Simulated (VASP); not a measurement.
# Band structure of AgI, by element

AgI, cubic, space group F4̄3m (No. 216), a = 6.352 Å. Computed with LDA in VASP (a plane-wave cutoff of 350 eV and 6 × 6 × 6 k-points). The size of the dots shows how much of each state lies on each element, as shares of the weight projected on atoms.

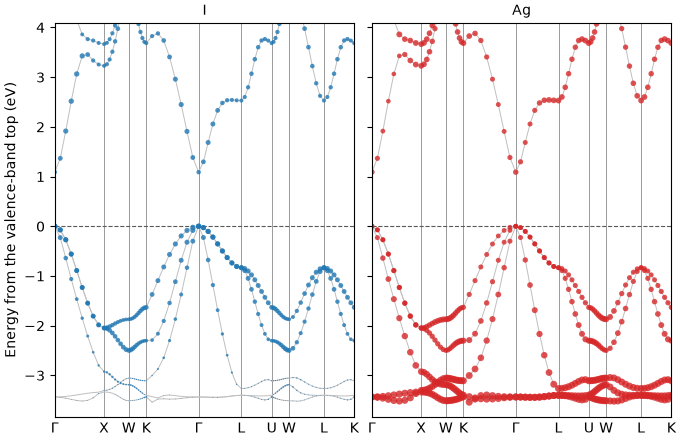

At the valence-band top, at Γ, 54 % of the weight lies on I and 46 % on Ag. At the conduction-band bottom, at Γ, 60 % of the weight lies on Ag and 40 % on I. Both band edges lie at Γ on this path. The smallest gap on the path, 1.09 eV, is a vertical one to within 0.01 eV. Gaps from LDA tend to fall short of measured ones, often by a third or more. The run leaves out spin–orbit coupling, which for I splits and shifts bands noticeably.

Measured cost: 30 s on 4 MPI ranks of AMD EPYC 7R43 (Zen 3), shared host (VASP, SCF and bands, LDA, AgI, 2 atoms, k-mesh 6×6×6, cutoff 350 eV).
